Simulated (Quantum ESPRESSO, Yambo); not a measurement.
# Excitons of NaHO (R3m): kernels and approximations, part 3 of 3

Aim: the absorption spectrum of NaHO (R3m) with electron-hole interaction, and what each part of the kernel does.

Quantum ESPRESSO 7.5 and Yambo 5.3.0; PBEsol and many-body steps on it, plane waves. Known limits of the many-body steps: not at the basis limit; coarse k mesh; bindings not settled in the k mesh.

So far. Step 10 (Finite momentum (q 3)): The lowest state lies at 4.703 eV.

### 11. RPA with local fields (no direct term)

Level of this step: Bethe-Salpeter equation on PBEsol with a scissors shift, plane waves, norm-conserving pseudopotentials (Yambo).

The input, bse9.in:

```
optics
bss
bse
em1s
dipoles
rim_cut
RandQpts= 1000000
RandGvec= 1 RL
Chimod= "HARTREE"
BSKmod= "HARTREE"
BSEmod= "resonant"
BSSmod= "h"
BSENGexx= 30 Ry
BSENGBlk= 6 Ry
% BSEQptR
 1 | 1 |
%
% BSEBands
 6 | 12 |
%
% BEnRange
 0 | 11 | eV
%
% BDmRange
 0.1 | 0.1 | eV
%
BEnSteps= 111
% BLongDir
 1 | 0 | 0 |
%
% BndsRnXs
 1 | 41 |
%
NGsBlkXs= 6 Ry
% LongDrXs
 1 | 1 | 1 |
%
% KfnQP_E
 2.722 | 1.0 | 1.0 |
%
BSHayTrs= -0.02
```

Launch:

```
$ OMP_NUM_THREADS=1 mpirun -n 4 yambo -F bse9.in -J bse9,bse3_W -C bse9 > bse9.log
```

Output:

```text
 Yambo, version 5.3.0

 [02] CORE Variables Setup
 =========================

  [... cell, symmetries and grids as in the set-up ...]

  [02.05] Energies & Occupations
  ==============================

  [X] === General ===
  [X] Electronic Temperature                        :  0.000000  0.000000 [eV K]
  [X] Bosonic    Temperature                        :  0.000000  0.000000 [eV K]
  [X] Finite Temperature mode                       : no
  [X] El. density                                   :  0.50063E+24 [cm-3]
[...]
[BSE] Exchange components :   609

   [08.01.06] Main kernel loop
   ===========================

  [08.02] BSE solver(s) @q1
  =========================

  [08.03] Haydock Solver in the optics basis @q1 using the hermitian scheme
  =========================================================================

  Accuracy (requested)      : -0.020000 [o/o]

  [WARNING] [EPS_extend] Possible inaccuracy in the EPS prolungation

  [WARNING] [EPS_extend] Possible inaccuracy in the EPS prolungation

  [WARNING] [EPS_extend] Possible inaccuracy in the EPS prolungation

  [WARNING] [EPS_extend] Possible inaccuracy in the EPS prolungation
  Iterations                :   41

 [11] Game Over & Game summary
```

This step gave:

```
transitions in the window           : 768
direct gap of the transition levels : 5.921 eV
```

The ε₂ has structure finer than the step of the table below, so its rows give means over 0.5 eV, whole bins alone (the curve runs from 0 to 11 eV). Peaks (eV: height): BSE 5.90: 2.26, 7.60: 3.72, 8.70: 2.23, 9.10: 1.97, 9.50: 1.86, 10.50: 3.89; no electron-hole interaction 5.90: 2.68, 7.60: 4.13, 8.60: 2.39, 9.10: 1.90, 9.40: 1.58, 10.40: 4.31.

Field along x; broadening 0.1 eV; transition window only. Limits: finite bands, cutoff and mesh; coarse k mesh. The ε₂ by photon energy; means over each step:

| photon energy (eV) | BSE | no electron-hole interaction |
| --- | --- | --- |
| 0.5 | 0.00497 | 0.00528 |
| 1.0 | 0.00561 | 0.00598 |
| 1.5 | 0.00640 | 0.00684 |
| 2.0 | 0.00740 | 0.00794 |
| 2.5 | 0.00872 | 0.00939 |
| 3.0 | 0.0105 | 0.0114 |
| 3.5 | 0.0132 | 0.0143 |
| 4.0 | 0.0174 | 0.0191 |
| 4.5 | 0.0255 | 0.0283 |
| 5.0 | 0.0474 | 0.0535 |
| 5.5 | 0.218 | 0.262 |
| 6.0 | 1.18 | 1.29 |
| 6.5 | 0.154 | 0.167 |
| 7.0 | 0.179 | 0.226 |
| 7.5 | 1.68 | 2.04 |
| 8.0 | 0.575 | 0.647 |
| 8.5 | 1.55 | 2.04 |
| 9.0 | 1.66 | 1.47 |
| 9.5 | 1.20 | 1.00 |
| 10.0 | 0.594 | 0.754 |
| 10.5 | 2.62 | 2.39 |

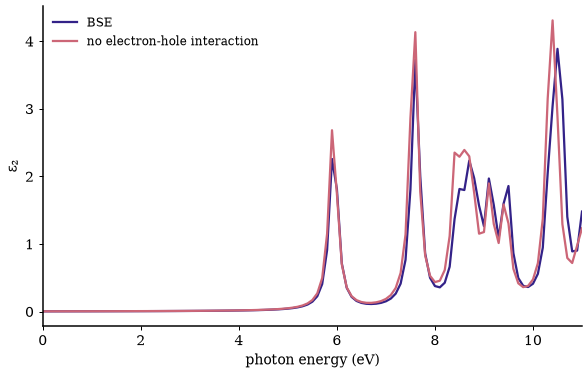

ε₂ against photon energy.

### 12. Negative scissors

The input, bse10.in:

```
optics
bss
bse
em1s
dipoles
rim_cut
RandQpts= 1000000
RandGvec= 1 RL
Chimod= "HARTREE"
BSKmod= "SEX"
BSEmod= "resonant"
BSSmod= "d"
BSENGexx= 30 Ry
BSENGBlk= 6 Ry
% BSEQptR
 1 | 1 |
%
% BSEBands
 7 | 12 |
%
% BEnRange
 0 | 9 | eV
%
% BDmRange
 0.1 | 0.1 | eV
%
BEnSteps= 181
% BLongDir
 1 | 0 | 0 |
%
% BndsRnXs
 1 | 41 |
%
NGsBlkXs= 6 Ry
% LongDrXs
 1 | 1 | 1 |
%
% KfnQP_E
 -3.0 | 1.0 | 1.0 |
%
WRbsWF
```

Launch:

```
$ OMP_NUM_THREADS=1 mpirun -n 4 yambo -F bse10.in -J bse10,bse3_W -C bse10 > bse10.log
```

Output:

```text
 Yambo, version 5.3.0

 [02] CORE Variables Setup
 =========================

  [... cell, symmetries and grids as in the set-up ...]

  [02.05] Energies & Occupations
  ==============================

  [X] === General ===
  [X] Electronic Temperature                        :  0.000000  0.000000 [eV K]
  [X] Bosonic    Temperature                        :  0.000000  0.000000 [eV K]
  [X] Finite Temperature mode                       : no
  [X] El. density                                   :  0.50063E+24 [cm-3]
  [X] Fermi Level                                   :  1.599385 [eV]

  [X] === Gaps and Widths ===
  [X] Conduction Band Min                           :  3.199071 [eV]
  [X] Valence Band Max                              :  0.000000 [eV]
  [X] Filled Bands                                  :   8
  [X] Empty Bands                                   :    9   80
  [X] Direct Gap                                    :  3.199071 [eV]
  [X] Direct Gap localized at k                     :  1
  [X] Indirect Gap                                  :  3.199071 [eV]
  [X] Indirect Gap between kpts                     :  1  1
  [X] Last valence band width                       :  0.865813 [eV]
  [X] 1st conduction band width                     :  4.942712 [eV]

 [03] Transferred momenta grid and indexing
 ==========================================

 IBZ Q-points                                      :  13
 BZ  Q-points                                      :   64

 K/Q-points units:
 rlu = crystal or reduced units; cc = cartesian coordinates; iku = interal k-units

 Q [ 1]         [rlu]:  0.000000  0.000000  0.000000
 Q [ 2]         [rlu]:  0.16057E-16  0.21796E-17  0.25000
 Q [ 3]         [rlu]:  0.54279E-16  0.82034E-16 -0.50000
[...]

 [11] Game Over & Game summary
[key lines of the parts left out:]
```

The run ended normally, though the input holds a fault or crude settings.

The fault put into this input: negative scissors.

### 13. Empty states on the mesh, 6×6×6 mesh, 26 bands

This step: Quantum ESPRESSO 7.5; DFT, PBEsol, plane waves, norm-conserving pseudopotentials.

The input, pw.in:

```
&control
  calculation = 'nscf'
  prefix = 'x'
  outdir = 'o'
  pseudo_dir = 'pseudo'
/
&system
  ibrav = 0
  nat = 3
  ntyp = 3
  ecutwfc = 76.0
  nbnd = 26
  force_symmorphic = .true.
/
&electrons
  conv_thr = 1e-9
  electron_maxstep = 80
  diago_full_acc = .true.
  diago_thr_init = 5e-6
/
ATOMIC_SPECIES
  Na 22.99 Na.upf
  H 1.008 H.upf
  O 15.999 O.upf
CELL_PARAMETERS angstrom
  1.9056533842 1.1002294943 2.5405123348
  -1.9056533842 1.1002294943 2.5405123348
  -0.0000000000 -2.2004589887 2.5405123348
ATOMIC_POSITIONS crystal
  Na 0.0140300000 0.0140300000 0.0140300000
  H 0.6133060000 0.6133060000 0.6133060000
  O 0.4858690000 0.4858690000 0.4858690000
K_POINTS automatic
  6 6 6 0 0 0
```

Launch:

```
$ OMP_NUM_THREADS=1 mpirun -n 4 pw.x -nk 4 -in pw.in > pw.out
```

Output:

```text
[banner, memory and clock lines left out]
Program PWSCF v.7.5 starts

     Atomic positions and unit cell read from directory:
     o/x.save/

     Message from routine setup:
     using ibrav=0 with symmetry is DISCOURAGED, use correct ibrav instead

     G-vector sticks info

     bravais-lattice index     =            0
     lattice parameter (alat)  =       6.3513  a.u.
     unit-cell volume          =     215.6733 (a.u.)^3
     number of atoms/cell      =            3
     number of atomic types    =            3
     number of electrons       =        16.00
[...]
21.8494  25.1761  28.0986  28.0986  28.3274  31.4812  37.0259  37.0259
    37.5339  39.5389

          k = 0.0000-0.1697 0.0735 (  2409 PWs)   bands (ev):

[...]
37.7403  42.6851

          k = 0.0000-0.3394 0.1470 (  2416 PWs)   bands (ev):

[...]
7.1174  11.3723  15.3474  16.2198  18.4508  19.5259  20.9372  22.8660
    23.6803  25.8177  27.3991  27.8947  29.3225  33.7380  33.9834  36.6386
    38.3990  40.2275

          k = 0.0000 0.5091-0.2205 (  2408 PWs)   bands (ev):

     [... further k-points ...]

     highest occupied, lowest unoccupied level (ev):     1.5994    4.7985

     XML data file, pseudopotentials, collected wavefunctions
```

Run time: 3 s. Hardware: 4 MPI ranks; peak memory 0.2 GiB; 12 s of CPU time.

Numbers from this step:

- gap: 3.199 eV
- k of the valence top: 0, 0, 0
- k of the conduction bottom: 0, 0, 0
- least direct gap: 3.199 eV
- k points computed: 32
- lowest point of the top converged band, above the valence top: 35.55 eV

On this mesh the gap is 3.199 eV.

### 14. Conversion and set-up

This step: Yambo 5.3.0; conversion and set-up on PBEsol, plane waves, norm-conserving pseudopotentials.

Launch:

```
$ (cd o/x.save; p2y > p2y.log; mv SAVE ../..); yambo > setup.log
```

Output:

```text
 Yambo, version 5.3.0

 [02] CORE Variables Setup
 =========================

  [02.01] Unit cells
  ==================

  Cell kind             :  Unknown
  Atoms in the cell     :  Na  H  O
  number of Na atoms    :  1
  number of H  atoms    :  1
  number of O  atoms    :  1

  List of atomic masses
  Mass of Na    :  22.99000
  Mass of H     :  1.008000
  Mass of O     :  15.99900

  List of atomic coordinates    : [cc]
  Na1       : -0.29369E-17 -0.26513E-11  0.20207      order 1
  H1       : -0.21282E-16 -0.11590E-09   8.8332      order 2
[...]
Q [ 1]         [rlu]:  0.000000  0.000000  0.000000
 Q [ 2]         [rlu]:  0.14679E-16  0.14679E-16  0.16667
 Q [ 3]         [rlu]:  0.15481E-16  0.15481E-16  0.33333
[...]
Q [ 8]         [rlu]: -0.32483E-16  0.16667     -0.33333
 Q [ 9]         [rlu]: -0.38328E-16  0.16667     -0.16667
 Q [10]         [rlu]: -0.66705E-16  0.33333      0.33333
     [... 20 further rows ...]
 Q [31]         [rlu]:  0.333333  0.500000  0.666667
 Q [32]         [rlu]: -0.500000 -0.500000 -0.500000

  [03.01] X indexes
  =================

   [03.01.01] Sigma indexes
   ========================

 [06] Game Over & Game summary
```

### 15. k mesh (6×6×6)

This step: Bethe-Salpeter equation on PBEsol with a scissors shift, plane waves, norm-conserving pseudopotentials.

The input, bse12.in:

```
optics
bss
bse
em1s
dipoles
rim_cut
RandQpts= 1000000
RandGvec= 1 RL
Chimod= "HARTREE"
BSKmod= "SEX"
BSEmod= "resonant"
BSSmod= "h"
BSENGexx= 30 Ry
BSENGBlk= 4 Ry
% BSEQptR
 1 | 1 |
%
% BSEBands
 7 | 12 |
%
% BEnRange
 0 | 9 | eV
%
% BDmRange
 0.1 | 0.1 | eV
%
BEnSteps= 181
% BLongDir
 1 | 0 | 0 |
%
% BndsRnXs
 1 | 26 |
%
NGsBlkXs= 4 Ry
% LongDrXs
 1 | 1 | 1 |
%
% KfnQP_E
 2.722 | 1.0 | 1.0 |
%
BSHayTrs= -0.02
```

Launch:

```
$ OMP_NUM_THREADS=1 mpirun -n 4 yambo -F bse12.in -J bse12 -C bse12 > bse12.log
```

Output:

```text
 Yambo, version 5.3.0

 [02] CORE Variables Setup
 =========================

  [... cell, symmetries and grids as in the set-up ...]

  [02.05] Energies & Occupations
  ==============================

  [X] === General ===
  [X] Electronic Temperature                        :  0.000000  0.000000 [eV K]
  [X] Bosonic    Temperature                        :  0.000000  0.000000 [eV K]
  [X] Finite Temperature mode                       : no
  [X] El. density                                   :  0.50063E+24 [cm-3]
[...]
============================

   [08.01.07] Haydock Solver in the optics basis @q1 using the hermitian scheme
   ============================================================================

   Accuracy (requested)      : -0.020000 [o/o]

   [WARNING] [EPS_extend] Possible inaccuracy in the EPS prolungation

   [WARNING] [EPS_extend] Possible inaccuracy in the EPS prolungation

   [WARNING] [EPS_extend] Possible inaccuracy in the EPS prolungation

[...]
[WARNING] [EPS_extend] Possible inaccuracy in the EPS prolungation

   [WARNING] [EPS_extend] Possible inaccuracy in the EPS prolungation
   Iterations                :   90

 [11] Game Over & Game summary
```

Numbers from this step:

```yaml
transitions_in_the_window: 1728
direct_gap_of_the_transition_levels: 5.921 eV
```

The window of bands is narrower than in the first exciton run, so this row is not like for like with it.

### 16. The runs together

| run | mesh | transitions | broadening (eV) | direct gap (eV) | lowest state (eV) | binding (eV) | mesh cell's term (eV) | tallest peak (eV) | height |
| --- | --- | --- | --- | --- | --- | --- | --- | --- | --- |
| excitons | 4×4×4 | 768 | 0.1 | 5.921 | 4.618 | 1.303 | 1.342 | 6.00 | 8.41 |
| levels from G0W0 | 4×4×4 | 512 | 0.1 | 5.921 | 4.647 | 1.274 | 1.342 | 6.25 | 8.45 |
| triplet (no exchange term) | 4×4×4 | 512 | 0.1 | 5.921 | 4.496 | 1.425 | 1.342 | - | - |
| beyond Tamm-Dancoff | 4×4×4 | 512 | 0.1 | 5.921 | 4.613 | 1.308 | 1.342 | 6.00 | 7.68 |
| finite momentum (q 2) | 4×4×4 | 512 | 0.1 | - | 4.662 | - | - | 5.35 | 4.57 |
| finite momentum (q 3) | 4×4×4 | 512 | 0.1 | - | 4.703 | - | - | 8.15 | 1.48 |
| RPA with local fields (no direct term) | 4×4×4 | 768 | 0.1 | 5.921 | - | - | - | 10.50 | 3.89 |
| k mesh (6×6×6) | 6×6×6 | 1728 | 0.1 | 5.921 | - | - | - | 4.90 | 7.63 |

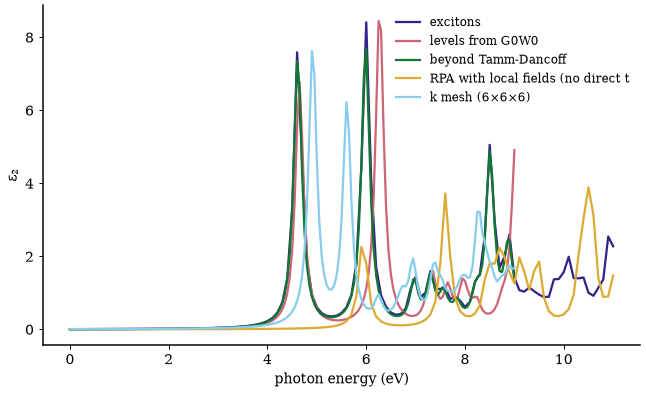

The spectra of the runs.

### 17. What came out

```json
{
 "excitons": "lowest state 4.618 eV (not settled in the k mesh)",
 "levels from G0W0": "lowest state 4.647 eV (not settled in the k mesh)",
 "triplet (no exchange term)": "lowest state 4.496 eV (not settled in the k mesh)",
 "beyond Tamm-Dancoff": "lowest state 4.613 eV (not settled in the k mesh)",
 "finite momentum (q 2)": "lowest state 4.662 eV (not settled in the k mesh)",
 "finite momentum (q 3)": "lowest state 4.703 eV (not settled in the k mesh)",
 "RPA with local fields (no direct term)": "tallest peak 10.5 eV",
 "k mesh (6×6×6)": "tallest peak 4.9 eV"
}
```

In words: On the 4×4×4 mesh the lowest exciton lies at 4.618 eV, 1.303 eV below the direct gap; one cell of the mesh carries a screened Coulomb term of 1.34 eV by a cubic estimate, rough for this lattice, so this binding is not shown settled. Levels from G0W0, against «excitons (4×4×4)»: the lowest state moves by +0.029 eV (keys changed: BSEBands, KfnQP_E, BEnRange, BEnSteps and the band window). Triplet (no exchange term), against «excitons (4×4×4)»: the lowest state moves by −0.122 eV (keys changed: BSEBands, BSENGexx, BEnRange, BEnSteps and the band window). Triplets are dark. Beyond Tamm-Dancoff, against «excitons (4×4×4)»: the lowest state stays within 0.01 eV (keys changed: BSEBands, BSEmod, BEnRange, BEnSteps and the band window). Finite momentum (q 2), against «excitons (4×4×4)»: the lowest state moves by +0.044 eV (keys changed: BSEBands, BSEQptR, BEnRange, BEnSteps and the band window). Finite momentum (q 3), against «excitons (4×4×4)»: the lowest state moves by +0.085 eV (keys changed: BSEBands, BSEQptR, BEnRange, BEnSteps and the band window). RPA with local fields (no direct term), against «excitons (4×4×4)»: the tallest peak goes from 6.00 eV to 10.50 eV (keys changed: BSKmod, BSSmod and BSHayTrs). k mesh (6×6×6), against «excitons (4×4×4)»: the tallest peak goes from 6.00 eV to 4.90 eV (keys changed: BndsRnXs, NGsBlkXs, BSEBands, BSENGBlk, BSSmod, BEnRange, BEnSteps, BSHayTrs, the mesh and the band window). A rigid shift treats all transitions alike. In the G0W0 table the openings from the upper filled bands to the empty bands at the same k run from +2.72 to +3.73 eV (median +3.31), where the shift is +2.72 eV, so peaks stand off by such differences. Lines within a few meV of each other can be one level split by numerical noise, or distinct levels. Screening is static and electronic alone, and only transitions inside the band window count. The 4×4×4 mesh is coarse for this cell, which bears on the long-range parts of exchange and screening.

[Paths, hosts, dates, memory and timing lines, banners, echoed tables and standing remarks are left out of the program output.]

[Logs are printed without paths, hosts, clocks, repeated set-up lines and the standing remarks that a program may print on its own settings, such as how far it seeks lower states.]

[Runs of the session that timed out or met a known fault of the program may be left out.]

[Hosts, paths, dates, database ids (printed as entryN), source tags and the programs' standing remarks are cut or masked in the printed files.]
